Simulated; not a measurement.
# Single-point calculation, with input and output: YCo

- system: YCo (4 atoms in the cell)
- method: DFT PBE, scalar-relativistic, plane waves, PAW, spin-polarised

The structure derives from a Materials Project entry. Figures and captions count atoms from 1; the log counts them from 0 in places.

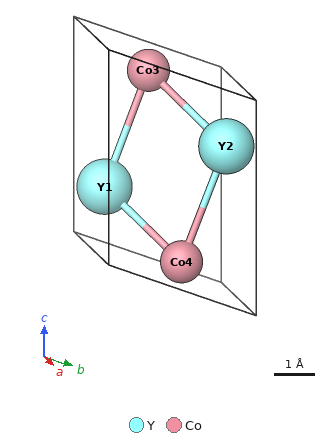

The structure (ball-and-stick view of the cell of the calculation, seen slightly off an axis; atoms are numbered from 1 in the order of the input). An atom can appear more than once, as a periodic image. Near neighbours in the periodic cell (some may lie outside the picture): Y has 7 Co at 2.91 to 3.17 Å; Co has 2 Co at 2.22 Å and 7 Y at 2.91 to 3.17 Å.

### The input
```yaml
crystal:
  lattice:
    - [0.0, 0.0, 3.84650815]
    - [-4.134983558, 0.0, 0.0]
    - [2.067491779, -5.2151665575, 0.0]
  atoms:
    - { symbol: "Y", position: [0.2759976051, 0.14277756, 0.28555512], spin: -0.1 }
    - { symbol: "Y", position: [0.75, 0.85722244, 0.71444488], spin: -0.1 }
    - { symbol: Co, position: [0.25, 0.44679314, 0.89358628], spin: 0.67 }
    - { symbol: Co, position: [0.75, 0.55320686, 0.10641372], spin: 0.67 }
magnetization:
  spin_polarized: true
basis:
  ecutwfc: 500
  fft_grid_basis: typed
kpoints:
  mp_grid: { grid: [10, 10, 10] }
hamiltonian:
  xc: pbe
  pseudopotentials: { kind: paw }
scf:
  occupations: { method: gaussian, width: 0.05 }
output:
  forces: true
  stress: true
  eigenvalues: true
  bader: true
  write_density: true
  volumetric_format: npy
  populations: true
```

Launch command:
```bash
dft run input.yaml --threads 2 --pin off --max-ram 4096MiB --backend cpu --events-out ev --progress --plain --runs-dir out
```

### The program's output
```
Engine: dft, aarch64-unknown-linux-gnu
Pseudopotentials: kind: paw
Pseudopotential: Y, paw, valence charge 11, recommended cutoff 420 eV (normal), Y.paw
Pseudopotential: Co, paw, valence charge 17, recommended cutoff 420 eV (normal), Co.paw
Functional definition: PBE
  parameter kappa = 0.804
  parameter beta = 0.06672455060314922
  exchange = pbe_x(kappa = kappa, mu = beta*pi^2/3)
  correlation = pbe_c(beta = beta)
Crystal: 4 atoms, lattice volume = 82.949 Å³
Basis set: ecut = 500 eV, 2115 PW (Γ), exchange–correlation on 60×64×90 points (8 copies of the dense FFT grid, shifted against one another)
Bands: 35, of which v1, the nominal top of the filled ones, is band 28 counted from 1 (27 counted from 0)
Symmetry: 2 space group operations
Space group: Cm (ITA 8), of the structure as read, at distance tolerance 4.4e-5 Å
Magnetic group: BNS 8.32 (UNI 39), of the structure as read, at distance tolerance 4.4e-5 Å
k-points: 282 of 1000 (time reversal used)
Non-local potential: Y, projectors of the file, l = 0: 3, l = 1: 2, l = 2: 2, l = 3: 1
Non-local potential: Co, projectors of the file, l = 0: 3, l = 1: 2, l = 2: 3, l = 3: 1
PAW form: soft (Blöchl's): semilocal exchange-correlation on the pseudo side does not see the compensation charge
PAW one-centre angular grid: Y, 590 points (default); XC on 64 Gauss nodes
PAW one-centre angular grid: Co, 590 points (default); XC on 64 Gauss nodes
Initial density: superposition of atomic densities (chi_scale 0.1, normalization cell)
Starting moments: Σ|m| = 1.54 μB on 4 of 4 sites
Initial wavefunctions: pseudopotential atomic-orbital guess
Functional: x = pbe(κ = 0.804, μ = 0.2195149727645171), c = pbe(β = 0.06672455060314922)
SCF iter   1: F=—  HF=-17948.224387 eV  |F-HF|=—  |Δ(HF+E_count)|=         —  Δρ=2.34e-2 (↑1.71e-2 ↓2.34e-2)  dr2=3.00e0  dr2_m=6.79e-2  M=0.973 μB ∫|m|=1.674 μB  β_m=0.30  ethr=3.10e-3  ⟨swp⟩=5.8  Hψ=74722  notcnv=0
Mixer restart at iter 1: flushing history
preconditioner: auto → Kerker (q_TF=auto, 2.555 Å⁻¹)  [metal: Δε(μ)=0.001 eV  Ē_g=10.253 eV  σ=0.050 eV  W_gap=0.01  n_scr=26 (ndim 8)  ℏωp=24.5 eV  f_vac=0.000  D(μ)=4.06/eV (n_scr^D=38)]
spin=Collinear: Kerker preconditioning applied to the charge; magnetization (m = ρ↑ − ρ↓) channel mixes plain (no charge-response kernel on spin).
SCF iter   2: F=—  HF=-17948.906459 eV  |F-HF|=—  |Δ(HF+E_count)|=   6.82e-1  Δρ=1.87e-2 (↑1.86e-2 ↓1.87e-2)  dr2=3.35e0  dr2_m=2.86e-2  M=0.917 μB ∫|m|=1.656 μB  β_m=0.65  ethr=3.10e-3  ⟨swp⟩=1.3  Hψ=24560  notcnv=0  defer=82
SCF iter   3: F=—  HF=-17950.408541 eV  |F-HF|=—  |Δ(HF+E_count)|=    1.50e0  Δρ=1.63e-2 (↑1.06e-2 ↓1.63e-2)  dr2=2.13e0  dr2_m=1.73e-2  M=0.733 μB ∫|m|=1.545 μB  β_m=0.65  ethr=3.10e-3  ⟨swp⟩=3.0  Hψ=31048  notcnv=0  defer=775
SCF iter   4: F=—  HF=-17950.417201 eV  |F-HF|=—  |Δ(HF+E_count)|=   8.66e-3  Δρ=7.77e-3 (↑5.45e-3 ↓7.77e-3)  dr2=4.00e-1  dr2_m=1.83e-3  M=0.574 μB ∫|m|=1.435 μB  β_m=0.73  ethr=3.10e-3  ⟨swp⟩=2.5  Hψ=31786  notcnv=0  defer=751
SCF iter   5: F=—  HF=-17950.240116 eV  |F-HF|=—  |Δ(HF+E_count)|=   1.77e-1  Δρ=2.13e-2 (↑1.51e-2 ↓2.13e-2)  dr2=7.93e-1  dr2_m=8.15e-3  M=0.558 μB ∫|m|=1.490 μB  β_m=0.87  ethr=7.14e-4  ⟨swp⟩=3.0  Hψ=32794  notcnv=0  defer=751
SCF iter   6: F=—  HF=-17950.358902 eV  |F-HF|=—  |Δ(HF+E_count)|=   1.19e-1  Δρ=1.36e-2 (↑5.64e-3 ↓1.36e-2)  dr2=2.71e-1  dr2_m=1.29e-2  M=0.656 μB ∫|m|=1.660 μB  β_m=0.93  ethr=7.14e-4  ⟨swp⟩=2.1  Hψ=30117  notcnv=0  defer=747
SCF iter   7: F=—  HF=-17950.390418 eV  |F-HF|=—  |Δ(HF+E_count)|=   3.15e-2  Δρ=4.83e-3 (↑2.03e-3 ↓4.83e-3)  dr2=2.84e-2  dr2_m=2.43e-3  M=0.715 μB ∫|m|=1.821 μB  β_m=0.91  ethr=4.85e-4  ⟨swp⟩=2.0  Hψ=28086  notcnv=0  defer=747
SCF iter   8: F=—  HF=-17950.395426 eV  |F-HF|=—  |Δ(HF+E_count)|=   5.01e-3  Δρ=3.68e-3 (↑3.68e-3 ↓3.61e-3)  dr2=2.59e-2  dr2_m=1.91e-4  M=0.731 μB ∫|m|=1.897 μB  β_m=0.62  ethr=5.06e-5  ⟨swp⟩=2.0  Hψ=40359  notcnv=0  defer=742
SCF iter   9: F=—  HF=-17950.393236 eV  |F-HF|=—  |Δ(HF+E_count)|=   2.19e-3  Δρ=2.54e-4 (↑1.94e-4 ↓2.54e-4)  dr2=7.67e-5  dr2_m=2.11e-5  M=0.742 μB ∫|m|=1.946 μB  β_m=0.80  ethr=4.63e-5  ⟨swp⟩=2.0  Hψ=29430  notcnv=0  defer=741
SCF iter  10: F=—  HF=-17950.393431 eV  |F-HF|=—  |Δ(HF+E_count)|=   1.94e-4  Δρ=2.79e-4 (↑2.55e-4 ↓2.79e-4)  dr2=2.01e-4  dr2_m=5.72e-6  M=0.737 μB ∫|m|=1.946 μB  β_m=0.80  ethr=1.37e-7  ⟨swp⟩=2.0  Hψ=36156  notcnv=0  defer=741
SCF iter  11: F=—  HF=-17950.393495 eV  |F-HF|=—  |Δ(HF+E_count)|=   6.44e-5  Δρ=9.23e-5 (↑9.23e-5 ↓5.21e-5)  dr2=2.99e-6  dr2_m=3.45e-6  M=0.734 μB ∫|m|=1.949 μB  β_m=0.88  ethr=1.37e-7  ⟨swp⟩=2.0  Hψ=26572  notcnv=0  defer=741
SCF iter  12: F=—  HF=-17950.393496 eV  |F-HF|=—  |Δ(HF+E_count)|=   9.12e-7  Δρ=5.40e-5 (↑5.40e-5 ↓3.59e-5)  dr2=6.02e-6  dr2_m=9.57e-8  M=0.734 μB ∫|m|=1.953 μB  β_m=0.94  ethr=5.33e-9  ⟨swp⟩=2.0  Hψ=26636  notcnv=0  defer=741
SCF iter  13: F=—  HF=-17950.393496 eV  |F-HF|=—  |Δ(HF+E_count)|=   8.86e-9  Δρ=9.85e-6 (↑4.98e-6 ↓9.85e-6)  dr2=9.12e-8  dr2_m=1.43e-8  M=0.734 μB ∫|m|=1.954 μB  β_m=0.95  ethr=5.33e-9  ⟨swp⟩=2.0  Hψ=26280  notcnv=0  defer=741
SCF iter  14: F=—  HF=-17950.393496 eV  |F-HF|=—  |Δ(HF+E_count)|=   6.18e-9  Δρ=6.31e-6 (↑6.16e-6 ↓6.31e-6)  dr2=9.77e-8  dr2_m=5.16e-10  M=0.734 μB ∫|m|=1.954 μB  β_m=0.86  ethr=1.63e-10  ⟨swp⟩=2.0  Hψ=34421  notcnv=0  defer=741
SCF iter  15: F=—  HF=-17950.393496 eV  |F-HF|=—  |Δ(HF+E_count)|=   3.59e-9  Δρ=4.99e-6 (↑3.87e-6 ↓4.99e-6)  dr2=4.73e-8  dr2_m=3.19e-10  M=0.734 μB ∫|m|=1.954 μB  β_m=0.93  ethr=1.63e-10  ⟨swp⟩=2.0  Hψ=22419  notcnv=0  defer=741
SCF iter  16: F=-17950.393496 eV  HF=-17950.393496 eV  |F-HF|=3.45e-9  |Δ(HF+E_count)|=   2.72e-9  Δρ=1.57e-6 (↑8.16e-7 ↓1.57e-6)  dr2=4.51e-9  dr2_m=1.17e-10  M=0.734 μB ∫|m|=1.954 μB  ethr=8.44e-11  ⟨swp⟩=8.7  Hψ=72604  notcnv=0
SCF 1 converged in 16 iterations: F = -17950.393496 eV  dr2 = 4.51e-9
  greatest PAW one-centre occupation: 1.001 electrons in one spin orbital (limit 2), on the Co atom at site 2 (counted from 0), in its partial waves of l = 1
```

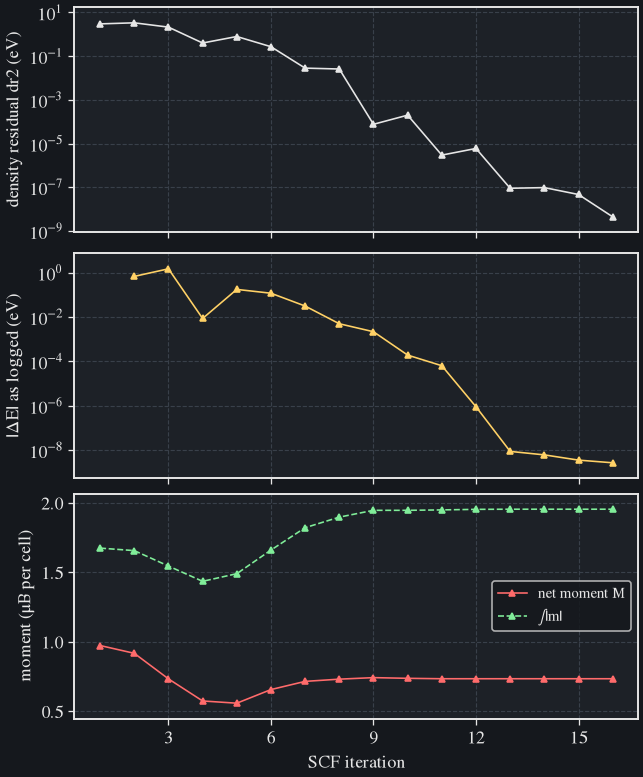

Convergence of the self-consistent field: density residual dr2, size of the energy change and magnetic moment against the SCF iteration. The residual falls unevenly and jumps up by a factor of two or more 2 times on the way down. The net moment goes from 1.0 to 0.7 μB per cell.

```
SCF converged after 16 iterations
Magnetization: 0.7344 μB (28.3672 up, 27.6328 down)
Absolute magnetization: 1.9545 μB (∫|ρ↑−ρ↓|, with the PAW one-centre terms)
Spin contamination: 0.1803 ħ² per cell (⟨S²⟩ above its minimum at these occupations)
Per-site moments (μB) at R_I (Å): [(-0.10215041833034189, 1.2000280471814053), (-0.10207767320138376, 1.199318869827996), (0.6644170026948583, 0.9159777810685882), (0.6593569818662487, 0.9159777810685882)]
Free energy (F): -17950.393496 eV
Harris-Foulkes:  -17950.393496 eV  (|F-HF|=3.45e-9)
Internal energy: -17950.389411 eV  (E = F + TS)
E sigma→0 (E₀):  -17950.391453 eV
Entropy (-TS):   -0.004085 eV (-1.021 meV/atom)
Fermi energy:    12.245845 eV
--- Per-component energies (eV) ---
  E_band       = -870.984629
  E_kinetic    = 1525.037994
  E_local      = -9613.880816  (includes V_loc(G=0)·N_el)
  E_nonlocal   = 1009.734897
  E_hartree    = 4055.694192
  E_xc         = -665.300756
  E_vxc        = -809.221137  (∫ρ·V_xc dr)
  E_paw        = -8685.707240  (= ΣΔE_a)
  E_vpaw       = -1094.046494  (= ΣTr[D̂ρ^β])
  E_aug_tail   = 0.000077  (compensation charges beyond the density's cutoff)
  E_ewald      = -5575.967759
  E_smearing   = -0.004085  (= −TS)
  E_closure    = 0.000000  (closes the sum)
  Σ components = -17950.393496   (vs F -17950.393496, Δ=0.00e0)
--- Forces (eV/Å), atoms counted from 1 ---
  atom   1  Y     -0.00000000    -0.08017407    -0.33078987
  atom   2  Y      0.00000000     0.06988465     0.17614797
  atom   3  Co     0.00000000     0.05235559     0.04840290
  atom   4  Co     0.00000000    -0.04204160     0.10623557
  max |Σ_I F_I| component: 2.46e-5 eV/Å
--- Stress (GPa, compression-positive) ---
       -1.275411      -0.000000       0.000000
       -0.000000      -1.021050       0.027883
        0.000000       0.027884       0.445392
  P = ⅓ Tr σ = -0.6170 GPa (-6.170 kbar)
--- Band table (eV; the first three rows and the last of 564) ---
  k-point 0 ↑: bands = ["-82.8188", "-82.7432", "-46.4907", "-46.1134", "-46.0241", "-45.9662", "-45.9576", "-45.8674", "-30.0962", "-30.0280", "-10.3178", "-10.1147", "-10.0809", "-9.9672", "-9.9239", "-9.8963", "6.2275", "9.2804", "9.4113", "9.4634", "9.8152", "9.9152", "10.4901", "10.8472", "10.9430", "11.2215", "11.2756", "11.3616", "13.3217", "13.5363", "13.5707", "13.9821", "14.3029", "14.4936", "15.8032"]
  k-point 1 ↑: bands = ["-82.8188", "-82.7432", "-46.4907", "-46.1134", "-46.0241", "-45.9662", "-45.9576", "-45.8674", "-30.0946", "-30.0296", "-10.3087", "-10.1107", "-10.0851", "-9.9628", "-9.9282", "-9.9070", "6.2935", "9.2547", "9.4075", "9.4468", "9.7981", "9.9222", "10.4628", "10.8227", "10.9339", "11.2186", "11.2806", "11.3267", "13.2372", "13.5942", "13.6140", "14.0061", "14.4135", "14.5312", "15.8008"]
  k-point 2 ↑: bands = ["-82.8188", "-82.7432", "-46.4907", "-46.1134", "-46.0241", "-45.9662", "-45.9576", "-45.8674", "-30.0901", "-30.0341", "-10.2821", "-10.0992", "-10.0948", "-9.9527", "-9.9409", "-9.9375", "6.4833", "9.1421", "9.3977", "9.4372", "9.7378", "9.9395", "10.3954", "10.7684", "10.9097", "11.1961", "11.2565", "11.2936", "13.1061", "13.6610", "13.6907", "14.0626", "14.6374", "14.7216", "15.7950"]
  k-point 281 ↓: bands = ["-81.9804", "-81.9784", "-45.4979", "-45.4976", "-45.2033", "-45.1996", "-45.1653", "-45.1633", "-30.1187", "-30.1129", "-10.3556", "-10.3484", "-10.2042", "-10.1388", "-10.0765", "-10.0674", "9.1117", "9.1240", "9.9430", "9.9554", "10.2456", "10.2903", "11.3110", "11.3512", "11.6123", "11.6247", "12.2228", "12.2826", "12.5055", "12.6510", "13.0950", "13.1312", "13.4939", "13.5994", "16.6907"]
--- Löwdin populations: 4 sites ---
  site symbol       q [e]    m [muB]
     0      Y     10.9344    -0.2649
     1      Y     10.9337    -0.2649
     2     Co     16.8268     0.6773
     3     Co     16.8285     0.6720
  spilling = 0.008509 (of n_electrons = 56.000000)
--- Bader charges: 4 sites ---
  site symbol  charge [e]  shift [e]    m [muB]
     0      Y      1.3494     0.0000    -0.1757
     1      Y      1.3509     0.0000    -0.1759
     2     Co     -1.3496     0.0000     0.5456
     3     Co     -1.3507     0.0000     0.5403
  estimated error of the sums over rays = 6.7e-4 e
```

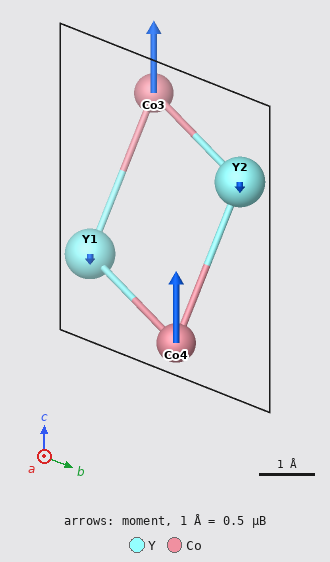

Magnetic moments of the sites as blue arrows (ball-and-stick view of the cell of the calculation, along the a axis; atoms are numbered from 1 in the order of the input); small moments hardly show. The run is collinear, so the axis drawn is arbitrary. Site moments: Co3, Co4 (0.66 μB); Y1, Y2 (−0.10 μB). They are counted near the atoms and needn't add up to the moment of the cell.

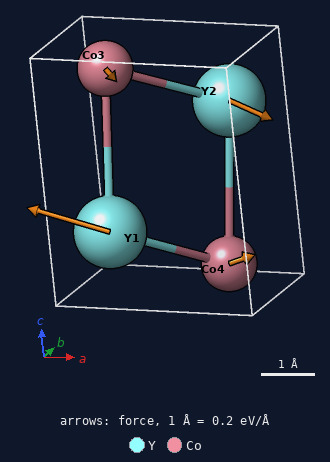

Forces on the atoms as orange arrows (ball-and-stick view of the cell of the calculation, seen slightly off an axis; atoms are numbered from 1 in the order of the input). The largest act on Y1 (0.34 eV/Å); Y2 (0.19 eV/Å); Co4 (0.11 eV/Å). The geometry is not a stationary point of this energy.

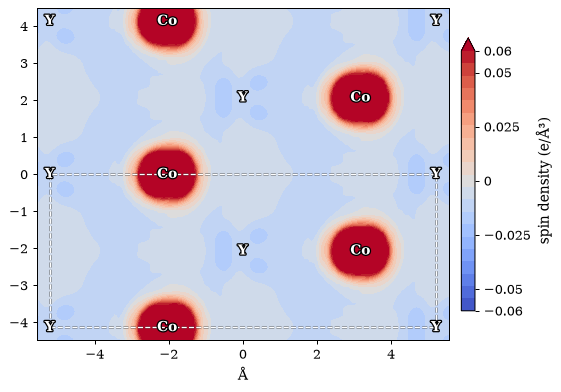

Spin density (up minus down) on the (001) plane of the conventional cell. The section cuts through Y and Co sites. The cell of the calculation (4 atoms) carries 0.7 μB net. The fields are those of the smooth PAW valence density.

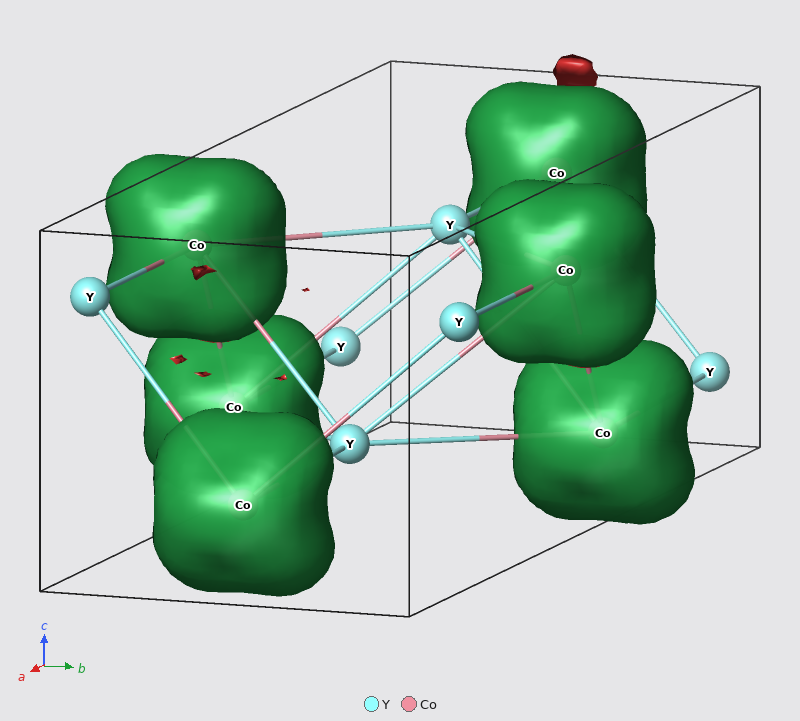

Isosurfaces of the spin density at +0.01 (green) and −0.01 e/Å³ (red), seen slightly off an axis. Sticks mark near contacts. The outline is the cell set on symmetry axes. The cell of the calculation (4 atoms) carries 0.7 μB net.

### Summary

```json
{"quantity": "outcome", "value": "converged"}
{"quantity": "space group (tolerance 0.01 Å)", "value": "Cm (8)"}
{"quantity": "electrons treated", "value": "56"}
{"quantity": "free energy", "value": "−17950.3935 eV"}
{"quantity": "Fermi energy", "value": "12.246 eV"}
{"quantity": "gap on the k-point mesh", "value": "none (metallic)"}
{"quantity": "net moment of the cell", "value": "0.73 μB"}
{"quantity": "integrated absolute moment", "value": "1.95 μB"}
{"quantity": "pressure", "value": "−0.62 GPa"}
{"quantity": "largest force (length of the vector)", "value": "0.340 eV/Å"}
{"quantity": "hardware", "value": "2 threads of Arm Neoverse N1, 98 GiB of memory available, shared host"}
{"quantity": "wall time", "value": "6.1 min (CPU time 12 min)"}
{"quantity": "peak memory", "value": "1.5 GiB"}
```
